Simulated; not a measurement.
# Preparing HfO2 (P2_1/c) as a host crystal, part 2 of 2

Aim: the runs on the perfect crystal HfO2 (P2_1/c) that a defect calculation needs first.

Plane-wave PAW DFT, PBEsol; relaxation of the host's cell and atoms; PAW set soft_1 (the session's first sound run).

So far. Step 3 (Dielectric tensors of the host): The principal values of the electronic dielectric tensor are 4.69, 5.07 and 5.10. The principal values of the static dielectric tensor are 14.94, 18.84 and 20.97.

## 4. Defect free supercell relaxed in its symmetry

This cell, the one that will hold the defects, is built from the relaxed host. Its coarser k-points can move the atoms a little, so it is relaxed from the symmetric sites, as the reference for the test of stability.

This step: plane-wave PAW DFT, PBEsol; relaxation of the defect-free supercell in its symmetry; PAW set soft_1.

System of this step: HfO2 (P2_1/c). The cell holds 192 atoms: 64 Hf and 128 O. Its edges and angles: a = 14.777 Å, b = 13.384 Å, c = 14.530 Å, α = 63.8°, β = 65.4°, γ = 61.9°.

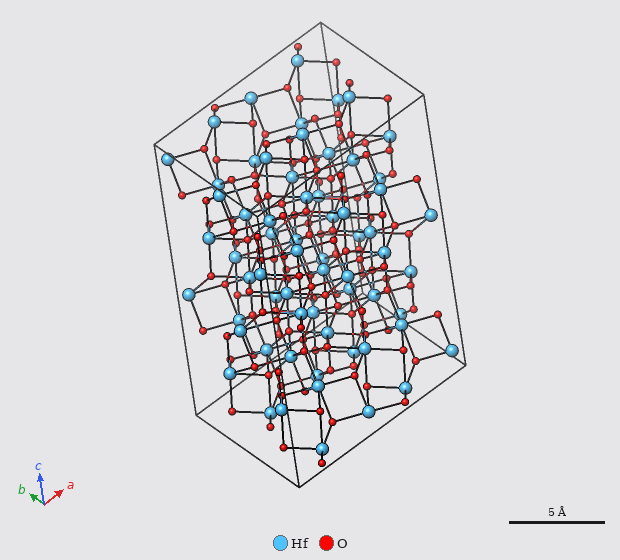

The cell of this step (hafnium blue, oxygen red).

The input, pristine.symmetric/input.yaml:

```yaml
crystal:
  lattice:
    - [-1.7563578074, 10.3550596564, 10.3946748381]
    - [8.4357679857, 0.0, 10.3913749106]
    - [10.1921257932, 10.3550596564, -0.0032999275]
  atoms:
    - { symbol: Hf, position: [0.2220135549, 0.13207995, 0.0064973572] }
    - { symbol: Hf, position: [0.4720135549, 0.38207995, 0.2564973572] }
    - { symbol: Hf, position: [0.0064973572, 0.3894091378, 0.4720135549] }
    - { symbol: Hf, position: [0.2564973572, 0.1394091378, 0.2220135549] }
    - { symbol: Hf, position: [0.0279864451, 0.11792005, 0.2435026428] }
    - { symbol: Hf, position: [0.2779864451, 0.36792005, 0.4935026428] }
    - { symbol: Hf, position: [0.2435026428, 0.3605908622, 0.2779864451] }
    - { symbol: Hf, position: [0.4935026428, 0.1105908622, 0.0279864451] }
    - { symbol: O, position: [0.0686716536, 0.4213392062, 0.3022266226] }
    - { symbol: O, position: [0.3186716536, 0.1713392062, 0.0522266226] }
    - { symbol: O, position: [0.0522266226, 0.2077625175, 0.0686716536] }
    - { symbol: O, position: [0.3022266226, 0.4577625175, 0.3186716536] }
    - { symbol: O, position: [0.1813283464, 0.3286607938, 0.4477733774] }
    - { symbol: O, position: [0.4313283464, 0.0786607938, 0.1977733774] }
    - { symbol: O, position: [0.1977733774, 0.0422374825, 0.1813283464] }
    - { symbol: O, position: [0.4477733774, 0.2922374825, 0.4313283464] }
    - { symbol: O, position: [0.1517383512, 0.0186528838, 0.0169945642] }
    - { symbol: O, position: [0.4017383512, 0.2686528838, 0.2669945642] }
    - { symbol: O, position: [0.0169945642, 0.0626142008, 0.4017383512] }
    - { symbol: O, position: [0.2669945642, 0.3126142008, 0.1517383512] }
    - { symbol: O, position: [0.0982616488, 0.2313471162, 0.2330054358] }
    - { symbol: O, position: [0.3482616488, 0.4813471162, 0.4830054358] }
    - { symbol: O, position: [0.2330054358, 0.1873857992, 0.3482616488] }
    - { symbol: O, position: [0.4830054358, 0.4373857992, 0.0982616488] }
    - { symbol: Hf, position: [0.2220135549, 0.13207995, 0.5064973572] }
    - { symbol: Hf, position: [0.4720135549, 0.38207995, 0.7564973572] }
    - { symbol: Hf, position: [0.0064973572, 0.3894091378, 0.9720135549] }
    - { symbol: Hf, position: [0.2564973572, 0.1394091378, 0.7220135549] }
    - { symbol: Hf, position: [0.0279864451, 0.11792005, 0.7435026428] }
    - { symbol: Hf, position: [0.2779864451, 0.36792005, 0.9935026428] }
[... 156 atom lines left out ...]
    - { symbol: O, position: [0.5169945642, 0.5626142008, 0.9017383512] }
    - { symbol: O, position: [0.7669945642, 0.8126142008, 0.6517383512] }
    - { symbol: O, position: [0.5982616488, 0.7313471162, 0.7330054358] }
    - { symbol: O, position: [0.8482616488, 0.9813471162, 0.9830054358] }
    - { symbol: O, position: [0.7330054358, 0.6873857992, 0.8482616488] }
    - { symbol: O, position: [0.9830054358, 0.9373857992, 0.5982616488] }
basis:
  ecutwfc: 420
  xc_grid: 2
hamiltonian:
  xc: pbesol
  pseudopotentials: { kind: paw, paw: { folder: soft_1 }, xc_functional: pbe }
kpoints:
  mp_grid: { grid: [1, 1, 1] }
scf:
  occupations: { method: fermi_dirac, width: 0.01 }
  max_iter: 100
  lower_state_search: "off"
output:
  forces: true
relax:
  f_tol: 0.015
  max_steps: 60
  escape_saddle: false
checkpoint:
  write: "../pristine.symmetric.run"
  compress: false
  write_wavefunctions: false
  write_every: 100000
```

The run is started by

```
> dft run input.yaml --threads 32 --pin off --max-ram 84787MiB --backend cuda --events-out ev --progress --plain --runs-dir out --max-vram 78GiB
```

Numbers of over 12 decimals in the logs are rounded to 6 here.

What it wrote:

```text
[...]
device memory: the entry about to start is reckoned to put 8.6 GiB on a device that reports 166.6 GiB free (of which the cap on the GPU budget leaves the run 78.0 GiB)
GPU FFT provider: cuFFT
GPU libraries: cuBLAS 13.8.1, cuFFT 12.4.0, cuSOLVER 12.3.2
GPU matrix products: emulated (plane waves: as basis.precision tells), large ones in fixed point in workspaces of 1.00 GiB
Crystal: 192 atoms, lattice volume = 2193.989 Å³
Basis set: ecut = 420 eV, 42955 PW (Γ), exchange–correlation on 200×180×200 points (8 copies of the dense FFT grid, shifted against one another)
Bands: 1460, of which v1, the nominal top of the filled ones, is band 1216 counted from 1 (1215 counted from 0)
Symmetry: 64 space group operations
[...]
k-points: 1
[...]
GPU buffer pool allocated for 900000 grid points (all kernels)
GPU transforms: local potential and band sums: pruned to the plane-wave sphere, on 100×90×100
[...]
SCF iter   1: F=—  HF=-1070516.498257 eV  |Δ(HF+E_count)|=         —  Δρ=9.34e-2  dr2=1.56e2  Hψ=4330
[...]
SCF iter  10: F=-1070468.197255 eV  HF=-1070468.197254 eV  |Δ(HF+E_count)|=   2.01e-5  Δρ=1.37e-5  dr2=4.48e-6  Hψ=6326
SCF 1 converged in 10 iterations: F = -1070468.197255 eV  dr2 = 4.48e-6
[...]
relax step   1: F+E_penalty+E_count = -1070468.19725539 eV  Δ(F+E_penalty+E_count) = +0.000e0 eV  max|allowed force component| = 4.767e-3 eV/Å  Δτ_max = 0.0000 Å  (10 SCF iters, dr2 threshold 5.63e-6 eV, accepted)
[...]
SCF iter   4: F=-1070468.197257 eV  HF=-1070468.197257 eV  |Δ(HF+E_count)|=   3.77e-7  Δρ=1.40e-6  dr2=4.41e-8  Hψ=6244
SCF 2 converged in 4 iterations: F = -1070468.197257 eV  dr2 = 4.41e-8
relax step   2: F+E_penalty+E_count = -1070468.19725708 eV  Δ(F+E_penalty+E_count) = -1.689e-6 eV  max|allowed force component| = 4.743e-3 eV/Å  Δτ_max = 0.0000 Å  (4 SCF iters, accepted)
SCF converged after 4 iterations
Free energy (F): -1070468.197257 eV
[...]
Internal energy: -1070468.197257 eV  (E = F + TS)
E sigma→0 (E₀):  -1070468.197257 eV
Fermi energy:    14.979889 eV
[...]
--- Forces (eV/Å), atoms counted from 1 ---
  atom   1  Hf    -0.00139577     0.00398353    -0.00321811
  atom   2  Hf    -0.00139577     0.00398353    -0.00321811
  atom   3  Hf     0.00139577     0.00398353     0.00321811
  atom   4  Hf     0.00139577     0.00398353     0.00321811
  atom   5  Hf     0.00139577    -0.00398353     0.00321811
  atom   6  Hf     0.00139577    -0.00398353     0.00321811
  [... 186 more lines of this table ...]
  max |Σ_I F_I| component: 4.29e-17 eV/Å
--- Relaxed structure (2 steps of the walk, 2 accepted, 0 SCFs on fresh bases) ---
[...]
atoms:
    - { symbol: Hf, position: [0.222014, 0.132080, 0.006497] }
    - { symbol: Hf, position: [0.472014, 0.382080, 0.256497] }
    - { symbol: Hf, position: [0.006497, 0.389409, 0.4720135549] }
    - { symbol: Hf, position: [0.256497, 0.139409, 0.2220135549] }
    - { symbol: Hf, position: [0.027986, 0.117920, 0.2435026428] }
    - { symbol: Hf, position: [0.2779864451, 0.367920, 0.4935026428] }
  [... 186 more lines of this table ...]
```

Elapsed: 3.2 s, on 1 × NVIDIA GB200 with 32 threads of Arm Neoverse V2, shared host; peak memory 1.3 GiB.

Hardly anything moved in the relaxation; the energy changed by under 0.2 meV an atom.

## 5. Defect free supercell relaxed from displaced atoms

This step: plane-wave PAW DFT, PBEsol; relaxation of the defect-free supercell from random displacements, a test of the host's stability; PAW set soft_1.

pristine.rattled/input.yaml, as its differences from pristine.symmetric/input.yaml of step 4:

```diff
@@ -59,6 +59,6 @@
   f_tol: 0.015
-  max_steps: 60
-  escape_saddle: false
+  max_steps: 120
+  random_displacement: { amplitude: 0.06, seed: 4763 }
 checkpoint:
-  write: "../pristine.symmetric.run"
+  write: "../pristine.rattled.run"
   compress: false
```

What it wrote:

```text
[...]
Crystal: 192 atoms, lattice volume = 2193.989 Å³
Basis set: ecut = 420 eV, 42955 PW (Γ), exchange–correlation on 200×180×200 points (8 copies of the dense FFT grid, shifted against one another)
Bands: 1460, of which v1, the nominal top of the filled ones, is band 1216 counted from 1 (1215 counted from 0)
Symmetry: 1 space group operations
k-points: 1
[...]
SCF iter   1: F=—  HF=-1070511.293965 eV  |Δ(HF+E_count)|=         —  Δρ=9.40e-2  dr2=1.60e2  Hψ=4330
[...]
SCF iter   2: F=—  HF=-1070474.532394 eV  |Δ(HF+E_count)|=    3.68e1  Δρ=4.20e-2  dr2=3.64e1  Hψ=2838
[...]
SCF iter  11: F=-1070461.835217 eV  HF=-1070461.835217 eV  |Δ(HF+E_count)|=   3.49e-6  Δρ=1.48e-5  dr2=4.28e-6  Hψ=6703
SCF 1 converged in 11 iterations: F = -1070461.835217 eV  dr2 = 4.28e-6
[...]
relax step   1: F+E_penalty+E_count = -1070461.83521725 eV  Δ(F+E_penalty+E_count) = +0.000e0 eV  max|allowed force component| = 2.660e0 eV/Å  Δτ_max = 0.0000 Å  (11 SCF iters, dr2 threshold 5.63e-6 eV, accepted)
[...]
relax step   2: F+E_penalty+E_count = -1070466.33607294 eV  Δ(F+E_penalty+E_count) = -4.501e0 eV  max|allowed force component| = 1.444e0 eV/Å  Δτ_max = 0.1352 Å  (8 SCF iters, dr2 threshold 1.00e-4 eV, accepted)
relax step   3: F+E_penalty+E_count = -1070468.19183386 eV  Δ(F+E_penalty+E_count) = -1.856e0 eV  max|allowed force component| = 6.276e-2 eV/Å  Δτ_max = 0.0881 Å  (7 SCF iters, dr2 threshold 1.00e-4 eV, accepted)
relax step   4: F+E_penalty+E_count = -1070468.19183841 eV  Δ(F+E_penalty+E_count) = -4.556e-6 eV  max|allowed force component| = 6.277e-2 eV/Å  Δτ_max = 0.0000 Å  (5 SCF iters, accepted)
relax step   5: F+E_penalty+E_count = -1070468.19754298 eV  Δ(F+E_penalty+E_count) = -5.705e-3 eV  max|allowed force component| = 6.114e-3 eV/Å  Δτ_max = 0.0106 Å  (7 SCF iters, dr2 threshold 2.46e-7 eV, accepted)
[...]
SCF iter   1: F=—  HF=-1070468.197079 eV  |Δ(HF+E_count)|=         —  Δρ=1.83e-6  dr2=5.94e-8  Hψ=4582
[...]
SCF iter   2: F=—  HF=-1070468.197543 eV  |Δ(HF+E_count)|=   4.63e-4  Δρ=1.04e-6  dr2=2.53e-8  Hψ=5124
SCF iter   3: F=-1070468.197543 eV  HF=-1070468.197543 eV  |Δ(HF+E_count)|=   8.38e-9  Δρ=5.79e-7  dr2=9.26e-9  Hψ=3959
SCF 6 converged in 3 iterations: F = -1070468.197543 eV  dr2 = 9.26e-9
relax step   6: F+E_penalty+E_count = -1070468.19754298 eV  Δ(F+E_penalty+E_count) = -2.328e-9 eV  max|allowed force component| = 6.136e-3 eV/Å  Δτ_max = 0.0000 Å  (3 SCF iters, accepted)
SCF converged after 3 iterations
Free energy (F): -1070468.197543 eV
[...]
Internal energy: -1070468.197543 eV  (E = F + TS)
E sigma→0 (E₀):  -1070468.197543 eV
Fermi energy:    14.978853 eV
[...]
--- Forces (eV/Å), atoms counted from 1 ---
  atom   1  Hf    -0.00002566    -0.00327761    -0.00149698
  atom   2  Hf     0.00191136    -0.00157871    -0.00083608
  atom   3  Hf     0.00013563     0.00105747     0.00246915
  atom   4  Hf     0.00088601    -0.00031622    -0.00043923
  atom   5  Hf     0.00010006     0.00018431     0.00007074
  atom   6  Hf     0.00153773     0.00442864    -0.00066031
  [... 186 more lines of this table ...]
  max |Σ_I F_I| component: 1.44e-4 eV/Å
--- Relaxed structure (6 steps of the walk, 6 accepted, 0 SCFs on fresh bases) ---
[...]
atoms:
    - { symbol: Hf, position: [0.222066, 0.131984, 0.006752] }
    - { symbol: Hf, position: [0.472060, 0.381972, 0.256758] }
    - { symbol: Hf, position: [0.006597, 0.389330, 0.472228] }
    - { symbol: Hf, position: [0.256576, 0.139354, 0.222224] }
    - { symbol: Hf, position: [0.028024, 0.117905, 0.243670] }
    - { symbol: Hf, position: [0.278032, 0.367896, 0.493657] }
  [... 186 more lines of this table ...]
```

Elapsed: 9.1 s, on 1 × NVIDIA GB200 with 32 threads; peak memory 1.3 GiB; 29 s of CPU time.

Relaxation path:

```csv
step,energy less that of the first step (eV),largest force component (eV/Å)
1,0.0000,2.6599
2,-4.5009,1.4439
3,-6.3566,0.0628
4,-6.3566,0.0628
5,-6.3623,0.0061
6,-6.3623,0.0061
```

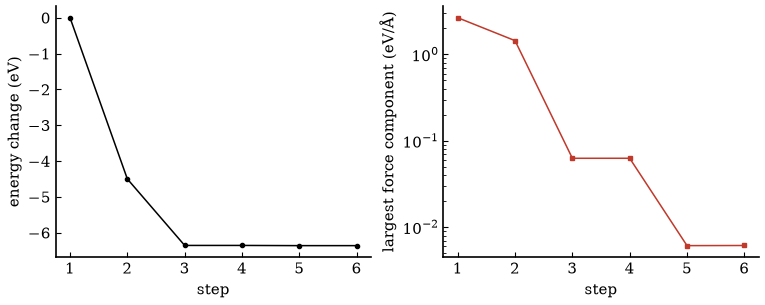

Energy and largest force along the relaxation.

The relaxation ends 33 meV an atom lower than the displaced start, with a largest force component of 0.0061 eV/Å.

## 6. Host on a dense mesh

This step: plane-wave PAW DFT, PBEsol; single point of the defect-free host, a test of the k-point sampling; PAW set soft_1.

System of this step: HfO2 (P2_1/c). Symmetry: P2_1/c, No. 14, monoclinic system. The conventional cell has a = 5.096 Å, b = 5.178 Å, c = 5.271 Å, α = 90.00°, β = 99.61°, γ = 90.00°. Hf has 7 O at 2.04 to 2.23 Å nearest. Nearest to O lie 4 Hf at 2.14 to 2.23 Å. Nearest to O lie 3 Hf at 2.04 to 2.13 Å. Farther neighbours and most contacts between anions are not listed.

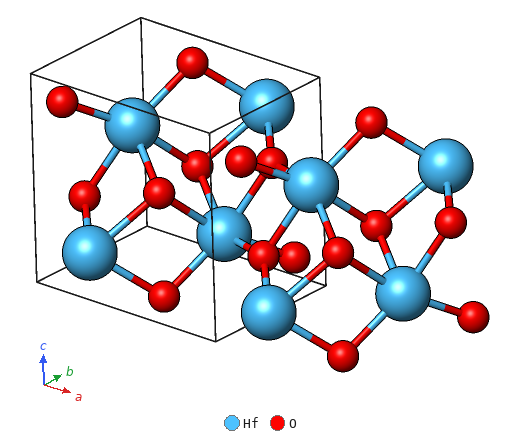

The cell of this step (hafnium blue, oxygen red). 2×1×1 cells are drawn.

The input, dense/input.yaml:

```yaml
crystal:
  lattice:
    - [5.0960628966, 0.0, -0.0016499638]
    - [0.0, 5.1775298282, 0.0]
    - [-0.8781789037, 0.0, 5.197337419]
  atoms:
    - { symbol: Hf, position: [0.2771546146, 0.4570218243, 0.70818701] }
    - { symbol: Hf, position: [0.7228453854, 0.9570218243, 0.79181299] }
    - { symbol: Hf, position: [0.7228453854, 0.5429781757, 0.29181299] }
    - { symbol: Hf, position: [0.2771546146, 0.0429781757, 0.20818701] }
    - { symbol: O, position: [0.4471316577, 0.7417965525, 0.9800217198] }
    - { symbol: O, position: [0.5528683423, 0.2417965525, 0.5199782802] }
    - { symbol: O, position: [0.5528683423, 0.2582034475, 0.0199782802] }
    - { symbol: O, position: [0.4471316577, 0.7582034475, 0.4800217198] }
    - { symbol: O, position: [0.0712948959, 0.3374658308, 0.3407824699] }
    - { symbol: O, position: [0.9287051041, 0.8374658308, 0.1592175301] }
    - { symbol: O, position: [0.9287051041, 0.6625341692, 0.6592175301] }
    - { symbol: O, position: [0.0712948959, 0.1625341692, 0.8407824699] }
basis:
  ecutwfc: 420
  xc_grid: 2
hamiltonian:
  xc: pbesol
  pseudopotentials: { kind: paw, paw: { folder: soft_1 }, xc_functional: pbe }
kpoints:
  mp_grid: { grid: [6, 6, 6] }
scf:
  occupations: { method: fermi_dirac, width: 0.01 }
  max_iter: 100
  lower_state_search: "off"
checkpoint:
  write: "../dense.run"
  compress: false
  write_wavefunctions: false
  write_every: 100000
```

What it wrote:

```text
[...]
GPU FFT provider: cuFFT
GPU libraries: cuBLAS 13.8.1, cuFFT 12.4.0, cuSOLVER 12.3.2
[...]
Crystal: 12 atoms, lattice volume = 137.124 Å³
Basis set: ecut = 420 eV, 2689 PW (Γ), exchange–correlation on 72×72×72 points (8 copies of the dense FFT grid, shifted against one another)
Bands: 88, of which v1, the nominal top of the filled ones, is band 76 counted from 1 (75 counted from 0)
Symmetry: 4 space group operations
[...]
k-points: 80 of 216
[...]
GPU buffer pool allocated for 46656 grid points (all kernels)
[...]
SCF iter   1: F=—  HF=-66907.277840 eV  |Δ(HF+E_count)|=         —  Δρ=9.33e-2  dr2=9.75e0  Hψ=21800
[...]
SCF iter  11: F=-66904.260422 eV  HF=-66904.260422 eV  |Δ(HF+E_count)|=   1.75e-7  Δρ=3.89e-6  dr2=2.11e-8  Hψ=20073
SCF 1 converged in 11 iterations: F = -66904.260422 eV  dr2 = 2.11e-8
[...]
SCF converged after 11 iterations
Free energy (F): -66904.260422 eV
[...]
Internal energy: -66904.260422 eV  (E = F + TS)
E sigma→0 (E₀):  -66904.260422 eV
Fermi energy:    14.981107 eV
[...]
```

It took 2 s on 1 × NVIDIA GB200 with 32 threads; peak memory 0.98 GiB; 5 s of CPU time.

## 7. Defect free supercell at the zone centre

System of this step: HfO2 (P2_1/c). The cell holds 192 atoms: 64 Hf and 128 O. Its edges and angles: a = 14.777 Å, b = 13.384 Å, c = 14.530 Å, α = 63.8°, β = 65.4°, γ = 61.9°.

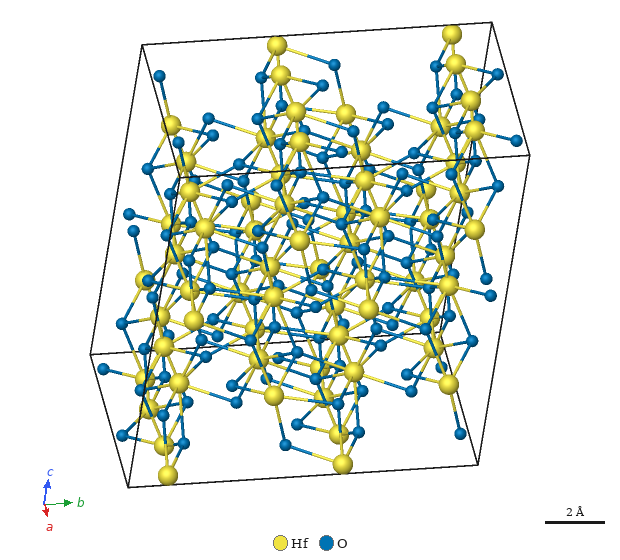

The cell of this step (hafnium yellow, oxygen blue).

pristine.sampling_gamma/input.yaml, as its differences from pristine.rattled/input.yaml of step 5:

```diff
@@ -55,10 +55,4 @@
   lower_state_search: "off"
-output:
-  forces: true
-relax:
-  f_tol: 0.015
-  max_steps: 120
-  random_displacement: { amplitude: 0.06, seed: 4763 }
 checkpoint:
-  write: "../pristine.rattled.run"
+  write: "../pristine.sampling_gamma.run"
   compress: false
```

What it wrote:

```text
[...]
GPU FFT provider: cuFFT
GPU libraries: cuBLAS 13.8.1, cuFFT 12.4.0, cuSOLVER 12.3.2
[...]
Crystal: 192 atoms, lattice volume = 2193.989 Å³
Basis set: ecut = 420 eV, 42955 PW (Γ), exchange–correlation on 200×180×200 points (8 copies of the dense FFT grid, shifted against one another)
Bands: 1408, of which v1, the nominal top of the filled ones, is band 1216 counted from 1 (1215 counted from 0)
Symmetry: 64 space group operations
[...]
k-points: 1
[...]
GPU buffer pool allocated for 900000 grid points (all kernels)
[...]
SCF iter   1: F=—  HF=-1070516.510278 eV  |Δ(HF+E_count)|=         —  Δρ=9.34e-2  dr2=1.56e2  Hψ=4273
[...]
SCF iter  12: F=-1070468.197257 eV  HF=-1070468.197257 eV  |Δ(HF+E_count)|=   2.37e-7  Δρ=1.65e-6  dr2=4.23e-8  Hψ=4699
SCF 1 converged in 12 iterations: F = -1070468.197257 eV  dr2 = 4.23e-8
[...]
SCF converged after 12 iterations
Free energy (F): -1070468.197257 eV
[...]
Internal energy: -1070468.197257 eV  (E = F + TS)
E sigma→0 (E₀):  -1070468.197257 eV
Fermi energy:    14.979894 eV
[...]
```

Run time: 2.5 s. Hardware: 1 × NVIDIA GB200 with 32 threads; peak memory 1.3 GiB; 5.7 s of CPU time.

## 8. Summary of results

```yaml
primitive_cell_vectors_lengths: 5.096, 5.178, 5.271 Å
electronic_dielectric_constant: principal values (4.69, 5.07, 5.10)
static_dielectric_constant: principal values (14.94, 18.84, 20.97)
gap_on_the_k_mesh_of_the_response_run_pbesol: 4.03 eV
supercell_relaxed_in_its_symmetry_less_the_displaced_and_relaxed_one: 0.000 eV
energy_an_atom_at_the_zone_centre_alone_less_that_on_the_dense_mesh: 0.000 eV
```

**Reading.** Step 5: The energy fell by 6.362 eV from the randomly displaced start; the atoms end within 0.005 Å of the sites as typed, once the mean shift is taken out. The displaced cell ends within 0.01 eV of the symmetric one relaxed in its symmetry, so no lower structure shows in this supercell. The k-mesh can miss the band edges, so this gap is an upper bound at this level. All at zero temperature.

[Logs are printed without paths, hosts, clocks, repeated set-up lines and the standing remarks that a program may print on its own settings, such as how far it seeks lower states.]

[Hosts, paths, dates, database ids (printed as entryN), source tags and the programs' standing remarks are cut or masked in the printed files.]

[Runs of the host that timed out are not shown.]

[For some hosts the program warned that the k-mesh of the response run may be too coarse for force constants and the static dielectric constant; such warnings are not always shown.]
